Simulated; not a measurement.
## Single-point calculation, with input and output: TiAl

The run: single-point calculation of TiAl (Cmme, 4 atoms in the cell). Method and program: DFT PBEsol, scalar-relativistic, plane waves, PAW, no spin polarisation.

The structure derives from an entry of the Crystallography Open Database. It belongs to a series of runs on one base structure; here: mode 5 (165.7 1/cm) frozen in, largest displacement +0.030 A. Figures and captions count atoms from 1; the log counts them from 0 in places.

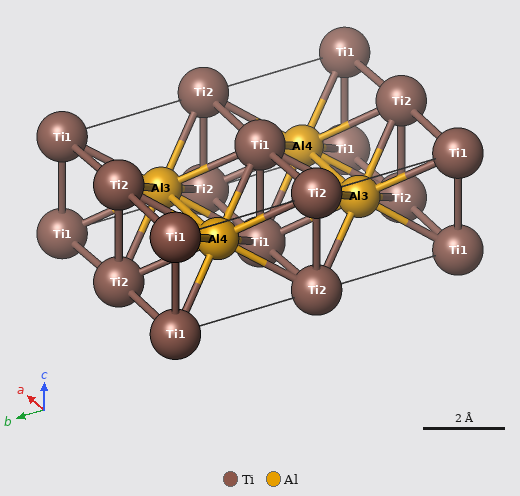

Fig. 1: The input geometry (ball-and-stick view of the cell 2 times as large as that of the calculation, set on its symmetry axes, seen at an oblique angle; atoms are numbered from 1 in the order of the input). An atom can appear more than once, as a periodic image. Near neighbours in the periodic cell (some may lie outside the picture): Ti has 8 Al at 2.81 to 2.84 Å and 4 Ti at 2.80 Å; Al has 4 Al at 2.80 Å and 8 Ti at 2.81 to 2.84 Å.

Input file:
```yaml
crystal:
  lattice:
    - [-2.7951585984, 0.0, 0.0]
    - [0.0, 2.7951585984, 4.038740475]
    - [0.0, 2.7951585984, -4.038740475]
  atoms:
    - { symbol: Ti, position: [0.0107328436, 0.0, 0.0] }
    - { symbol: Ti, position: [-0.0107328436, 0.5, 0.5] }
    - { symbol: Al, position: [0.5, 0.5, 0.0] }
    - { symbol: Al, position: [0.5, 0.0, 0.5] }
basis:
  ecutwfc: 420
kpoints:
  mp_grid: { grid: [22, 14, 14] }
hamiltonian:
  xc: pbesol
scf:
  occupations: { method: gaussian, width: 0.15 }
output:
  forces: true
  stress: true
  eigenvalues: true
  write_density: true
  write_potential: true
  elf: true
  volumetric_format: npy
```

Run on 2 threads of Intel Xeon @ 2.50GHz (Skylake/Cascade Lake), 192 GiB of memory available, shared host.

Run as:
```bash
dft run input.yaml --threads 2 --pin off --max-ram 5120MiB --backend cpu --events-out ev --progress --plain --runs-dir out
```

Log:
```
Engine: dft, x86_64-unknown-linux-gnu
Pseudopotentials: kind: paw
Pseudopotential: Ti, paw, valence charge 12, recommended cutoff 420 eV (normal), Ti.paw
Pseudopotential: Al, paw, valence charge 3, recommended cutoff 420 eV (normal), Al.paw
Functional definition: PBEsol
  exchange = pbesol_x
  correlation = pbesol_c
Crystal: 4 atoms, lattice volume = 63.109 Å³
Basis set: ecut = 420 eV, 1237 PW (Γ), exchange–correlation on 40×72×72 points (8 copies of the dense FFT grid, shifted against one another)
Bands: 19, of which v1, the nominal top of the filled ones, is band 15 counted from 1 (14 counted from 0)
Symmetry: 8 space group operations
Space group: Cmme (ITA 67), of the structure as read, at distance tolerance 4.0e-5 Å
k-points: 684 of 4312
Non-local potential: Ti, projectors of the file, l = 0: 3, l = 1: 2, l = 2: 3, l = 3: 1
Non-local potential: Al, projectors of the file, l = 0: 2, l = 1: 2, l = 2: 1
PAW form: soft (Blöchl's): semilocal exchange-correlation on the pseudo side does not see the compensation charge
PAW frozen core: Ti, regenerated for the run's functional, and the local potential with it (the file was generated under x = pbe(κ = 0.804, μ = 0.2195149727645171), c = pbe(β = 0.06672455060314922))
PAW frozen core: Al, regenerated for the run's functional, and the local potential with it (the file was generated under x = pbe(κ = 0.804, μ = 0.2195149727645171), c = pbe(β = 0.06672455060314922))
PAW one-centre angular grid: Ti, 590 points (default); XC on 64 Gauss nodes
PAW one-centre angular grid: Al, 110 points (default); XC on 64 Gauss nodes
Initial density: superposition of atomic densities (neutral atoms: chi_scale 0, normalization atom), corrected by the library's trained network
Initial wavefunctions: pseudopotential atomic-orbital guess
Functional: x = pbesol(κ = 0.804, μ = 0.12345679012345678), c = pbesol(β = 0.046)
SCF iter   1: F=—  HF=-5998.550520 eV  |F-HF|=—  |Δ(HF+E_count)|=         —  Δρ=4.44e-3  dr2=9.52e-3  ethr=1.77e-3  ⟨swp⟩=5.3  Hψ=61214  notcnv=0
preconditioner: auto → Kerker (q_TF=auto, 2.410 Å⁻¹)  [metal: Δε(μ)=0.001 eV  Ē_g=4.049 eV  σ=0.150 eV  W_gap=0.00  n_scr=10 (ndim 8)  ℏωp=17.5 eV  f_vac=0.000  D(μ)=3.60/eV (n_scr^D=36)]
SCF iter   2: F=—  HF=-5998.548232 eV  |F-HF|=—  |Δ(HF+E_count)|=   2.29e-3  Δρ=2.23e-3  dr2=3.43e-3  ethr=3.17e-5  ⟨swp⟩=1.4  Hψ=19997  notcnv=0
SCF iter   3: F=—  HF=-5998.547415 eV  |F-HF|=—  |Δ(HF+E_count)|=   8.17e-4  Δρ=4.79e-4  dr2=1.35e-4  ethr=1.14e-5  ⟨swp⟩=2.2  Hψ=17028  notcnv=0
SCF iter   4: F=—  HF=-5998.547374 eV  |F-HF|=—  |Δ(HF+E_count)|=   4.17e-5  Δρ=9.22e-5  dr2=6.28e-6  ethr=4.50e-7  ⟨swp⟩=2.9  Hψ=23776  notcnv=0
SCF iter   5: F=—  HF=-5998.547379 eV  |F-HF|=—  |Δ(HF+E_count)|=   4.84e-6  Δρ=2.14e-5  dr2=2.42e-7  ethr=2.09e-8  ⟨swp⟩=2.0  Hψ=17082  notcnv=0
SCF iter   6: F=-5998.547379 eV  HF=-5998.547379 eV  |F-HF|=4.72e-9  |Δ(HF+E_count)|=   8.17e-8  Δρ=4.34e-6  dr2=9.67e-9  ethr=3.33e-10  ⟨swp⟩=7.3  Hψ=71156  notcnv=0
the search or the solves at the SCF's close seem to have found levels that the self-consistency loop had missed (the run counts 1). By its estimate they hold under 1e-12 electrons; where the run keeps them, the occupations were computed again with them
SCF 1 converged in 6 iterations: F = -5998.547379 eV  dr2 = 9.67e-9
  greatest PAW one-centre occupation: 0.999 electrons in one spin orbital (limit 2), on the Ti atom at site 1 (counted from 0), in its partial waves of l = 0
```

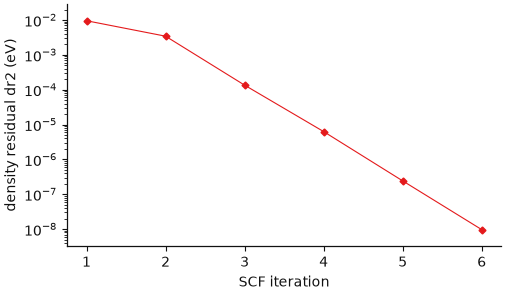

Fig. 2: Convergence of the self-consistent field: density residual dr2 against the SCF iteration. The residual falls at every step.

```
SCF converged after 6 iterations
Free energy (F): -5998.547379 eV
Harris-Foulkes:  -5998.547379 eV  (|F-HF|=4.72e-9)
Internal energy: -5998.506147 eV  (E = F + TS)
E sigma→0 (E₀):  -5998.526763 eV
Entropy (-TS):   -0.041232 eV (-10.308 meV/atom)
Fermi energy:    11.249279 eV
--- Per-component energies (eV) ---
  E_band       = -318.421592
  E_kinetic    = 594.802811
  E_local      = -2129.727792  (includes V_loc(G=0)·N_el)
  E_nonlocal   = 41.147284
  E_hartree    = 914.482390
  E_xc         = -273.983417
  E_vxc        = -303.639045  (∫ρ·V_xc dr)
  E_paw        = -2955.859689  (= ΣΔE_a)
  E_vpaw       = -349.969136  (= ΣTr[D̂ρ^β])
  E_aug_tail   = 0.000231  (compensation charges beyond the density's cutoff)
  E_ewald      = -2189.685013
  E_core_change = 0.317047  (= ΣΔE_core)
  E_smearing   = -0.041232  (= −TS)
  E_closure    = 0.000000  (closes the sum)
  Σ components = -5998.547379   (vs F -5998.547379, Δ=0.00e0)
--- Forces (eV/Å), atoms counted from 1 ---
  atom   1  Ti     0.14482192     0.00000000     0.00000000
  atom   2  Ti    -0.14482192     0.00000000     0.00000000
  atom   3  Al     0.00000000     0.00000000     0.00000000
  atom   4  Al     0.00000000     0.00000000     0.00000000
  max |Σ_I F_I| component: 0.00e0 eV/Å
--- Stress (GPa, compression-positive) ---
        0.017801       0.000000       0.000000
        0.000000       0.033691       0.000000
        0.000000       0.000000       0.037660
  P = ⅓ Tr σ = 0.0297 GPa (0.297 kbar)
--- Band table (eV; the first three rows and the last of 684) ---
  k-point 0: bands = ["-45.0557", "-44.9884", "-21.6292", "-21.5633", "-21.5120", "-21.1013", "-21.0997", "-21.0523", "2.0960", "6.2713", "8.2744", "9.3053", "10.0285", "10.1360", "10.3745", "10.9018", "12.6413", "13.0764", "13.4867"]
  k-point 1: bands = ["-45.0549", "-44.9892", "-21.6228", "-21.5627", "-21.5127", "-21.1082", "-21.0991", "-21.0528", "2.1338", "6.1800", "8.3462", "9.2679", "9.7115", "10.3872", "10.4417", "10.9092", "12.6599", "13.0924", "13.4901"]
  k-point 2: bands = ["-45.0524", "-44.9917", "-21.6039", "-21.5611", "-21.5149", "-21.1284", "-21.0974", "-21.0546", "2.2465", "5.9338", "8.5079", "9.1646", "9.4198", "10.4238", "10.7277", "10.9292", "12.7134", "13.1400", "13.4889"]
  k-point 683: bands = ["-44.9882", "-44.9246", "-21.6288", "-21.5550", "-21.5549", "-21.5119", "-21.4375", "-21.0535", "6.2726", "7.9777", "8.2718", "10.0315", "10.1356", "10.7988", "10.8166", "10.8189", "11.0068", "11.0094", "12.6487"]
```

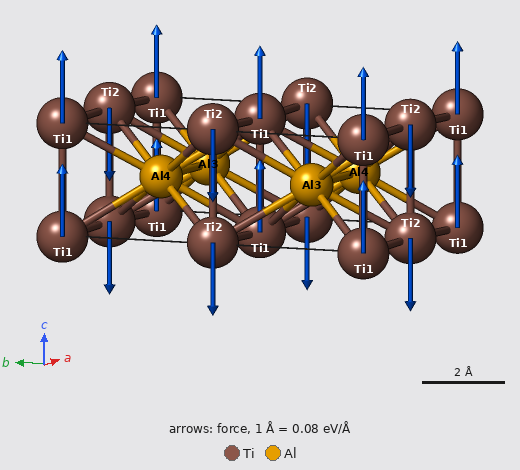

Fig. 3: Forces on the atoms as blue arrows (ball-and-stick view of the cell 2 times as large as that of the calculation, set on its symmetry axes, seen at an oblique angle; atoms are numbered from 1 in the order of the input). The largest act on Ti1, Ti2 (0.14 eV/Å). The geometry is not a stationary point of this energy.

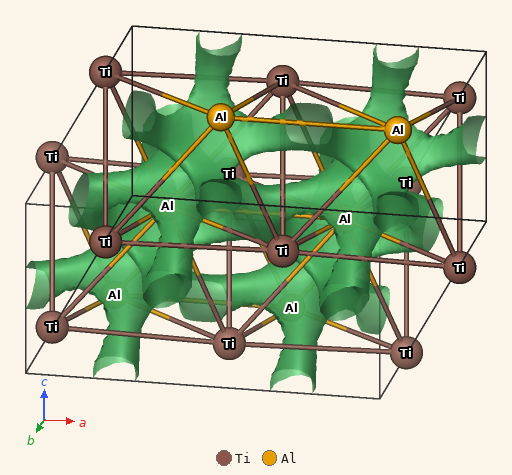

Fig. 4: Isosurface of the electron localisation function at 0.65 (green), seen at an oblique angle. Core shells and regions of very low density are left out. Sticks mark near contacts. The outline is the cell set on symmetry axes. Along the contacts the grid gives the following. Al–Al (2.80 Å): the ELF peaks at about 0.70 between the atoms. Ti–Ti (2.80 Å): the ELF is about 0.30 at the midpoint (no shared electron pair). Core electrons are frozen (PAW), so the fields are smoothed inside the atomic spheres.

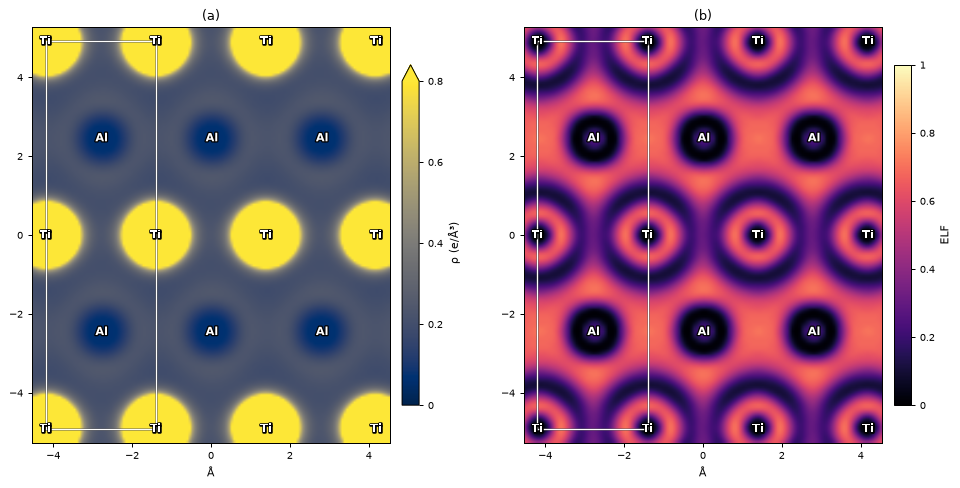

Fig. 5: (a) valence electron density; (b) ELF on the (11̄0) plane of the conventional cell. Al–Al (2.80 Å): ρ at the midpoint is about 0.23 e/Å³; the ELF peaks at about 0.70 between the atoms. Ti–Ti (2.80 Å): the density is about 0.24 e/Å³ at the midpoint; the ELF is about 0.30 at the midpoint (no localised pair between them). Ti–Al (2.81 Å): ρ is about 0.21 e/Å³ halfway; the ELF is about 0.35 at the midpoint, which marks metallic bonding. Away from the nuclei the density in this plane falls to 0.19 e/Å³ at its lowest. The strong features right at Ti lie inside the PAW spheres (semicore, d or f shells) and say nothing about bonding.

Key numbers:

```tsv
quantity	value
outcome	converged
space group (tolerance 0.01 Å)	Cmme (67)
electrons treated	30
free energy	−5998.5474 eV
Fermi energy	11.249 eV
gap on the k-point mesh	none (metallic)
pressure	0.03 GPa
largest force (length of the vector)	0.145 eV/Å
wall time	41 s (CPU time 78 s)
peak memory	0.9 GiB
```
